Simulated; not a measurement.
C$_{2}$H$_{2}$ClNS: molecular dynamics

The run: molecular dynamics of C$_{2}$H$_{2}$ClNS. Method and program: RKS revPBE-d3bjatm/def2-SVP.

The geometry comes from this level: PBE0-D4/def2-TZVP. Figures and captions count atoms from 1; the log counts them from 0 in places.

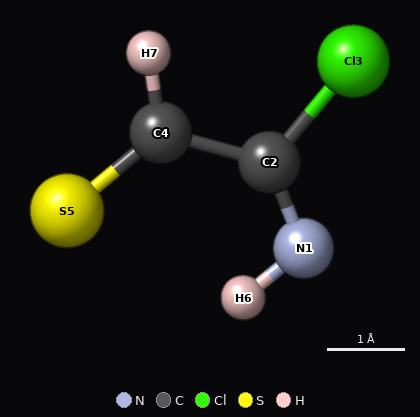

Figure 1. The starting structure (ball-and-stick view, seen at a tilt; atoms are numbered from 1 in the order of the input). Bond lengths as drawn: C–C 1.49 Å, C–Cl 1.74 Å, C–H 1.09 Å, C–N 1.25 Å, C–S 1.60 Å and H–N 1.03 Å.

Input:
```yaml
crystal:
  periodic: [false, false, false]
  atoms:
    - {symbol: N, position_ang: [-0.482845, 0.102462, 1.470669]}
    - {symbol: C, position_ang: [0.195392, -0.333448, 0.512788]}
    - {symbol: Cl, position_ang: [1.366976, -1.587251, 0.783760]}
    - {symbol: C, position_ang: [0.133602, 0.099010, -0.910256]}
    - {symbol: S, position_ang: [-0.856321, 1.241943, -1.444399]}
    - {symbol: H, position_ang: [-1.113757, 0.830915, 1.120726]}
    - {symbol: H, position_ang: [0.818152, -0.421529, -1.578987]}
basis:
  gaussian: {orbitals: def2-SVP}
hamiltonian: {xc: {name: revPBE}, dispersion: d3bjatm}
md: {timestep: 1 fs, n_steps: 20, ensemble: nve, temperature: 1500, initial_velocities: maxwell_boltzmann, seed: 197}
```

Machine: 2 threads of Arm Neoverse V1, 23 GiB of memory available, shared host.

Command:
```bash
dft run in.yaml --threads 2 --pin off --events-out ev --progress --plain --max-ram 4352MiB
```

Log:
```
Functional definition: revPBE
  name "revPBE"
  cite "Zhang & Yang, Phys. Rev. Lett. 80, 890 (1998) doi:10.1103/PhysRevLett.80.890"
  cite "Perdew, Burke & Ernzerhof, Phys. Rev. Lett. 77, 3865 (1996) doi:10.1103/PhysRevLett.77.3865"
  parameter kappa = 1.245
  parameter beta = 0.06672455060314922
  exchange = pbe_x(kappa = kappa, mu = beta*pi^2/3)
  correlation = pbe_c(beta = beta)
1004 factors; their error is unknown
mean field evaluation 1: about -26926.6764 eV, gradient 6.8e1 eV
mean field evaluation 2: about -26851.0654 eV, gradient 1.5e2 eV
mean field evaluation 4: about -26936.9003 eV, gradient 2.1e1 eV
mean field evaluation 8: about -26938.2276 eV, gradient 3.5e-1 eV
mean field evaluation 16: about -26938.1572 eV, gradient 1.9e-4 eV
mean field -26938.15717455 eV, -989.9590168259 hartree, gradient 1.2e-5 eV, S^2 0.000000; 0 other end points of the search recorded, 0 dependent functions left out
the calculation of the forces begins
reference -26938.15720469 eV, -989.9590179336 hartree; 27, 27 occupied and 61, 61 virtual orbitals, 1004 factors
md step     0: t =     0.00 fs  T =  1500.0 K  F+E_penalty+E_count = -26938.66541098 eV  E_kin = 0.969450 eV  conserved = -26937.69596099 eV  (30 SCF iters)
these checks for a lower state are left out or cut short: starts, cluster_reference, orbital_swaps, neighbouring_geometries, increment
1004 factors; their error is unknown
mean field -26938.13166359 eV, -989.9580793155 hartree, gradient 7.9e-6 eV, S^2 0.000000; 0 other end points of the search recorded, 0 dependent functions left out
[... from here on the field's lines of each further geometry are left out, up to the last ...]
md step     1: t =     1.00 fs  T =  1463.7 K  F+E_penalty+E_count = -26938.63954180 eV  E_kin = 0.945972 eV  conserved = -26937.69356997 eV  (34 SCF iters, 3 dispersion substeps)
md step     2: t =     2.00 fs  T =  1335.9 K  F+E_penalty+E_count = -26938.55474637 eV  E_kin = 0.863376 eV  conserved = -26937.69137004 eV  (34 SCF iters, 3 dispersion substeps)
md step     3: t =     3.00 fs  T =  1163.8 K  F+E_penalty+E_count = -26938.44287245 eV  E_kin = 0.752195 eV  conserved = -26937.69067697 eV  (33 SCF iters, 3 dispersion substeps)
md step     4: t =     4.00 fs  T =   969.8 K  F+E_penalty+E_count = -26938.31626238 eV  E_kin = 0.626790 eV  conserved = -26937.68947218 eV  (34 SCF iters, 3 dispersion substeps)
md step     5: t =     5.00 fs  T =   783.7 K  F+E_penalty+E_count = -26938.19358999 eV  E_kin = 0.506475 eV  conserved = -26937.68711509 eV  (33 SCF iters, 3 dispersion substeps)
md step     6: t =     6.00 fs  T =   656.9 K  F+E_penalty+E_count = -26938.10974217 eV  E_kin = 0.424557 eV  conserved = -26937.68518490 eV  (34 SCF iters, 3 dispersion substeps)
md step     7: t =     7.00 fs  T =   632.4 K  F+E_penalty+E_count = -26938.09380495 eV  E_kin = 0.408730 eV  conserved = -26937.68507487 eV  (34 SCF iters, 3 dispersion substeps)
md step     8: t =     8.00 fs  T =   712.5 K  F+E_penalty+E_count = -26938.14740687 eV  E_kin = 0.460491 eV  conserved = -26937.68691618 eV  (34 SCF iters, 3 dispersion substeps)
md step     9: t =     9.00 fs  T =   854.5 K  F+E_penalty+E_count = -26938.24200651 eV  E_kin = 0.552253 eV  conserved = -26937.68975316 eV  (34 SCF iters, 3 dispersion substeps)
md step    10: t =    10.00 fs  T =   993.2 K  F+E_penalty+E_count = -26938.33396217 eV  E_kin = 0.641878 eV  conserved = -26937.69208371 eV  (33 SCF iters, 3 dispersion substeps)
md step    11: t =    11.00 fs  T =  1075.4 K  F+E_penalty+E_count = -26938.38794188 eV  E_kin = 0.695042 eV  conserved = -26937.69289958 eV  (34 SCF iters, 3 dispersion substeps)
md step    12: t =    12.00 fs  T =  1081.6 K  F+E_penalty+E_count = -26938.39175968 eV  E_kin = 0.699040 eV  conserved = -26937.69271935 eV  (33 SCF iters, 3 dispersion substeps)
md step    13: t =    13.00 fs  T =  1015.2 K  F+E_penalty+E_count = -26938.34875974 eV  E_kin = 0.656134 eV  conserved = -26937.69262547 eV  (35 SCF iters, 3 dispersion substeps)
md step    14: t =    14.00 fs  T =   884.8 K  F+E_penalty+E_count = -26938.26360549 eV  E_kin = 0.571856 eV  conserved = -26937.69174909 eV  (34 SCF iters, 3 dispersion substeps)
md step    15: t =    15.00 fs  T =   719.5 K  F+E_penalty+E_count = -26938.15376644 eV  E_kin = 0.465018 eV  conserved = -26937.68874842 eV  (34 SCF iters, 3 dispersion substeps)
md step    16: t =    16.00 fs  T =   587.7 K  F+E_penalty+E_count = -26938.06536348 eV  E_kin = 0.379861 eV  conserved = -26937.68550281 eV  (35 SCF iters, 3 dispersion substeps)
md step    17: t =    17.00 fs  T =   558.6 K  F+E_penalty+E_count = -26938.04618211 eV  E_kin = 0.360998 eV  conserved = -26937.68518399 eV  (33 SCF iters, 3 dispersion substeps)
md step    18: t =    18.00 fs  T =   638.7 K  F+E_penalty+E_count = -26938.10088469 eV  E_kin = 0.412813 eV  conserved = -26937.68807119 eV  (34 SCF iters, 3 dispersion substeps)
md step    19: t =    19.00 fs  T =   764.8 K  F+E_penalty+E_count = -26938.18586402 eV  E_kin = 0.494292 eV  conserved = -26937.69157182 eV  (34 SCF iters, 3 dispersion substeps)
the calculation of the forces begins
reference -26937.76458162 eV, -989.9445893020 hartree; 27, 27 occupied and 61, 61 virtual orbitals, 1004 factors
1004 factors; their error is unknown
mean field evaluation 192: about -26937.8336 eV, gradient 4.7e-1 eV
mean field -26937.76455072 eV, -989.9445881664 hartree, gradient 2.3e-5 eV, S^2 0.000000; 1 other end points of the search recorded, 0 dependent functions left out
the calculation of the forces begins
reference -26937.76458162 eV, -989.9445893020 hartree; 27, 27 occupied and 61, 61 virtual orbitals, 1004 factors
md step    20: t =    20.00 fs  T =   854.9 K  F+E_penalty+E_count = -26938.24590111 eV  E_kin = 0.552524 eV  conserved = -26937.69337696 eV  (33 SCF iters, 3 dispersion substeps)
```

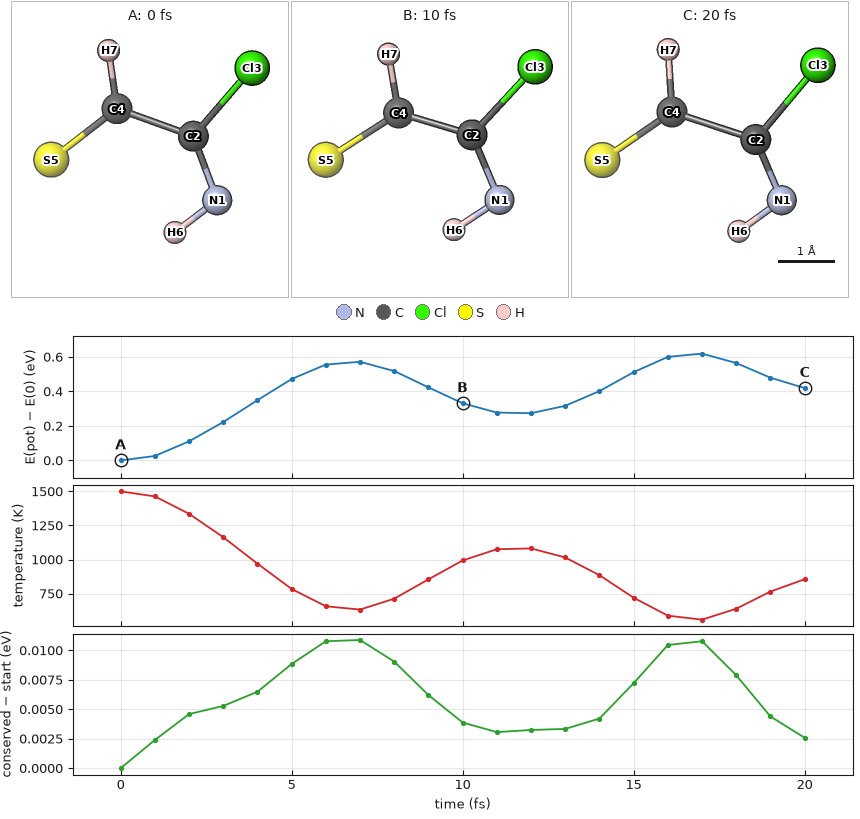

Figure 2. Frames of the molecular dynamics (ball-and-stick, seen at a tilt) above the curves, on which the letters mark them. The trajectory kept here has 21 frames over 20 fs. The temperature starts at 1500 K, ranges from 559 to 1500 K and averages 834 K over the second half. The potential energy ends 0.420 eV above its first value. The conserved quantity stays within 0.011 eV. After an unweighted best fit of the last frame on the first, the root-mean-square displacement is 0.13 Å.

```
Total energy: -26938.24593201 eV, -989.9622786024 hartree
Atom 0 at    -0.487107     0.035134     1.540431 Å, force    -0.105212     0.190378     1.186165 eV/Å
Atom 1 at     0.317955    -0.259321     0.630710 Å, force    -0.386391    -0.603611    -2.944673 eV/Å
Atom 2 at     1.411595    -1.687092     0.838389 Å, force    -0.204922     0.955888    -0.292743 eV/Å
Atom 3 at     0.105645     0.199750    -0.935810 Å, force     0.508053    -0.890617     0.556076 eV/Å
Atom 4 at    -0.934866     1.320805    -1.569929 Å, force     0.804214    -0.753203     1.081599 eV/Å
Atom 5 at    -1.112588     0.756974     1.171756 Å, force    -0.418396     0.577931    -0.064191 eV/Å
Atom 6 at     0.677885    -0.492619    -1.628722 Å, force    -0.197346     0.523233     0.477767 eV/Å
Dipole moment:    -0.015126     0.098261    -0.280576 e Å
```

Trajectory as extended XYZ (Å, eV, eV/Å), 14 of the 21 frames kept, from step=0 to step=20:
```
7
Properties=species:S:1:pos:R:3:forces:R:3 step=0 time_fs=0.0 energy=-26938.66541 temperature=1500.0
N    -0.4828    0.1025    1.4707   -0.5610   0.1754   1.5036
C     0.1954   -0.3334    0.5128    0.4067  -0.2106  -0.7714
Cl    1.3670   -1.5873    0.7838    0.5480  -0.5748   0.0814
C     0.1336    0.0990   -0.9103    0.3469  -0.4124   0.2335
S    -0.8563    1.2419   -1.4444   -0.8061   0.9344  -0.4509
H    -1.1138    0.8309    1.1207   -0.3692   0.4270  -0.2056
H     0.8182   -0.4215   -1.5790    0.4347  -0.3390  -0.3906
7
Properties=species:S:1:pos:R:3:forces:R:3 step=2 time_fs=2.0 energy=-26938.55475 temperature=1335.9
N    -0.4946    0.0964    1.4847    1.3647  -0.8748  -0.6428
C     0.2405   -0.3267    0.4861   -1.9590   0.5609   2.9373
Cl    1.3691   -1.5968    0.7901    0.5711  -0.4571  -0.0379
C     0.1175    0.1005   -0.8802    0.1279   0.5156  -0.8116
S    -0.8640    1.2510   -1.4601   -0.5916   0.5493  -0.1173
H    -1.1081    0.8324    1.1207   -0.3819   0.4277  -0.3128
H     0.8015   -0.3902   -1.5384    0.8689  -0.7215  -1.0149
7
Properties=species:S:1:pos:R:3:forces:R:3 step=3 time_fs=3.0 energy=-26938.44287 temperature=1163.8
N    -0.4993    0.0926    1.4915    1.7264  -0.8318  -1.4259
C     0.2611   -0.3228    0.4756   -2.7380   0.6642   4.3449
Cl    1.3703   -1.6018    0.7932    0.5794  -0.3968  -0.0903
C     0.1096    0.1018   -0.8658    0.4349   0.6551  -1.8553
S    -0.8682    1.2559   -1.4680   -0.4760   0.3567   0.0542
H    -1.1113    0.8399    1.1161   -0.1166   0.1092  -0.1963
H     0.8054   -0.3845   -1.5319    0.5899  -0.5566  -0.8314
7
Properties=species:S:1:pos:R:3:forces:R:3 step=5 time_fs=5.0 energy=-26938.19359 temperature=783.7
N    -0.5050    0.0834    1.5015    1.8779  -0.3589  -2.3497
C     0.2954   -0.3134    0.4658   -3.5886   0.5631   5.9877
Cl    1.3734   -1.6121    0.7995    0.5796  -0.2668  -0.1747
C     0.0953    0.1058   -0.8425    1.3273   0.5978  -3.9542
S    -0.8769    1.2658   -1.4837   -0.2366  -0.0116   0.3888
H    -1.1181    0.8545    1.1030    0.4066  -0.5457   0.1160
H     0.8253   -0.3862   -1.5388   -0.3664   0.0222  -0.0140
7
Properties=species:S:1:pos:R:3:forces:R:3 step=6 time_fs=6.0 energy=-26938.10974 temperature=656.9
N    -0.5060    0.0784    1.5043    1.9019  -0.1939  -2.4841
C     0.3083   -0.3079    0.4679   -3.7725   0.4743   6.1521
Cl    1.3751   -1.6173    0.8025    0.5687  -0.1954  -0.2065
C     0.0895    0.1086   -0.8353    1.6224   0.5587  -4.4974
S    -0.8813    1.2707   -1.4915   -0.1175  -0.1813   0.5430
H    -1.1167    0.8553    1.0974    0.4967  -0.6739   0.2056
H     0.8323   -0.3882   -1.5445   -0.6997   0.2116   0.2872
7
Properties=species:S:1:pos:R:3:forces:R:3 step=8 time_fs=8.0 energy=-26938.14741 temperature=712.5
N    -0.5039    0.0679    1.5047    2.0053  -0.2124  -2.1021
C     0.3250   -0.2960    0.4867   -3.8089   0.3298   5.1852
Cl    1.3791   -1.6279    0.8084    0.5231  -0.0417  -0.2493
C     0.0820    0.1154   -0.8317    1.7378   0.5536  -4.1807
S    -0.8904    1.2805   -1.5064    0.1026  -0.4725   0.8048
H    -1.1003    0.8381    1.0922    0.2400  -0.3946   0.1574
H     0.8248   -0.3852   -1.5463   -0.7999   0.2378   0.3848
7
Properties=species:S:1:pos:R:3:forces:R:3 step=9 time_fs=9.0 energy=-26938.24201 temperature=854.5
N    -0.5008    0.0625    1.5026    2.0038  -0.3364  -1.5761
C     0.3288   -0.2896    0.5027   -3.6157   0.2301   4.1415
Cl    1.3813   -1.6333    0.8113    0.4897   0.0380  -0.2597
C     0.0804    0.1195   -0.8350    1.5414   0.6316  -3.4275
S    -0.8948    1.2852   -1.5135    0.2027  -0.5922   0.9090
H    -1.0877    0.8228    1.0921   -0.0588  -0.0433   0.0394
H     0.8094   -0.3801   -1.5415   -0.5631   0.0722   0.1734
7
Properties=species:S:1:pos:R:3:forces:R:3 step=11 time_fs=11.0 energy=-26938.38794 temperature=1075.4
N    -0.4906    0.0509    1.4957    1.2890  -0.2469   0.0832
C     0.3279   -0.2764    0.5434   -2.5118  -0.2151   1.1834
Cl    1.3860   -1.6439    0.8168    0.4114   0.1905  -0.2569
C     0.0805    0.1294   -0.8492    0.7035   1.0241  -1.3537
S    -0.9036    1.2940   -1.5268    0.3904  -0.7860   1.0692
H    -1.0672    0.7944    1.0920   -0.5870   0.5630  -0.1299
H     0.7661   -0.3704   -1.5303    0.3045  -0.5297  -0.5952
7
Properties=species:S:1:pos:R:3:forces:R:3 step=12 time_fs=12.0 energy=-26938.39176 temperature=1081.6
N    -0.4840    0.0448    1.4920    0.2962   0.2382   1.1471
C     0.3241   -0.2700    0.5659   -1.5106  -0.6015  -0.6387
Cl    1.3886   -1.6492    0.8195    0.3712   0.2586  -0.2463
C     0.0816    0.1354   -0.8584    0.3131   1.1921  -0.4594
S    -0.9078    1.2980   -1.5331    0.4758  -0.8571   1.1293
H    -1.0643    0.7871    1.0903   -0.6024   0.5530  -0.0516
H     0.7466   -0.3716   -1.5313    0.6567  -0.7833  -0.8805
7
Properties=species:S:1:pos:R:3:forces:R:3 step=14 time_fs=14.0 energy=-26938.26361 temperature=884.8
N    -0.4712    0.0336    1.4878   -2.6559   1.8471   3.5067
C     0.3140   -0.2589    0.6077    1.1123  -1.5632  -4.4456
Cl    1.3940   -1.6595    0.8246    0.2880   0.3827  -0.2218
C     0.0845    0.1504   -0.8774    0.3559   0.8395   0.1124
S    -0.9157    1.3053   -1.5444    0.6089  -0.9276   1.2097
H    -1.0743    0.7862    1.0872   -0.1695  -0.0030   0.3439
H     0.7270   -0.3968   -1.5583    0.4603  -0.5756  -0.5053
7
Properties=species:S:1:pos:R:3:forces:R:3 step=15 time_fs=15.0 energy=-26938.15377 temperature=719.5
N    -0.4670    0.0296    1.4889   -3.9604   2.5183   4.4832
C     0.3097   -0.2550    0.6240    2.2839  -1.9634  -5.9489
Cl    1.3969   -1.6645    0.8270    0.2370   0.4497  -0.2150
C     0.0863    0.1590   -0.8869    0.6605   0.3629  -0.0548
S    -0.9194    1.3086   -1.5496    0.6543  -0.9266   1.2254
H    -1.0830    0.7873    1.0896    0.0608  -0.2657   0.5047
H     0.7250   -0.4188   -1.5808    0.0640  -0.1752   0.0054
7
Properties=species:S:1:pos:R:3:forces:R:3 step=17 time_fs=17.0 energy=-26938.04618 temperature=558.6
N    -0.4672    0.0270    1.5008   -4.3911   2.6402   4.7169
C     0.3072   -0.2522    0.6416    2.8582  -2.0719  -6.7016
Cl    1.4027   -1.6741    0.8318    0.0935   0.6230  -0.2227
C     0.0916    0.1767   -0.9060    1.0472  -0.5383  -0.2935
S    -0.9263    1.3143   -1.5588    0.7197  -0.8753   1.2001
H    -1.0973    0.7807    1.1095    0.1746  -0.3185   0.5308
H     0.7195   -0.4640   -1.6211   -0.5021   0.5408   0.7700
7
Properties=species:S:1:pos:R:3:forces:R:3 step=18 time_fs=18.0 energy=-26938.10088 temperature=638.7
N    -0.4719    0.0285    1.5116   -3.3327   2.0234   3.8339
C     0.3094   -0.2534    0.6423    2.0933  -1.7208  -5.8363
Cl    1.4057   -1.6786    0.8340    0.0005   0.7299  -0.2385
C     0.0955    0.1851   -0.9158    1.0146  -0.8145  -0.1797
S    -0.9294    1.3167   -1.5629    0.7472  -0.8358   1.1650
H    -1.1019    0.7725    1.1273    0.0285  -0.0857   0.3861
H     0.7106   -0.4802   -1.6316   -0.5516   0.7035   0.8695
7
Properties=species:S:1:pos:R:3:forces:R:3 step=20 time_fs=20.0 energy=-26938.24590 temperature=854.9
N    -0.4871    0.0351    1.5404   -0.1052   0.1904   1.1862
C     0.3180   -0.2593    0.6307   -0.3864  -0.6036  -2.9447
Cl    1.4116   -1.6871    0.8384   -0.2049   0.9559  -0.2927
C     0.1056    0.1998   -0.9358    0.5081  -0.8906   0.5561
S    -0.9349    1.3208   -1.5699    0.8042  -0.7532   1.0816
H    -1.1126    0.7570    1.1718   -0.4184   0.5779  -0.0642
H     0.6779   -0.4926   -1.6287   -0.1973   0.5232   0.4778
```

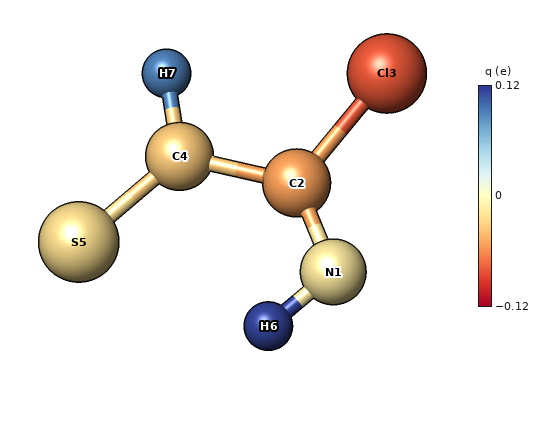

Figure 3. Mulliken charges, as the colour of each atom (ball-and-stick view, seen at a tilt; atoms are numbered from 1 in the order of the input). By element: N −0.02, C −0.05 to −0.03, Cl −0.08, S −0.02 and H +0.09 to +0.11 e.

Key numbers:

- outcome: finished
- mean temperature over the second half: 834 K
- trajectory: 20 steps, 20 fs
- ensemble: nve
- temperature in the input: 1500 K
- time step: 1 fs
- potential energy (last step): −26938.2459 eV
- mean-field energy (last step): −26937.7646 eV
- dispersion energy (last step): −0.4814 eV
- SCF solution under orbital rotations (last step): stable
- largest force (length of the vector) (last step): 3.031 eV/Å
- dipole moment (last step): 1.43 D
- wall time: 31 s (CPU time 60 s)
- peak memory: 0.45 GiB

Notes:

So short a trajectory is not equilibrated.
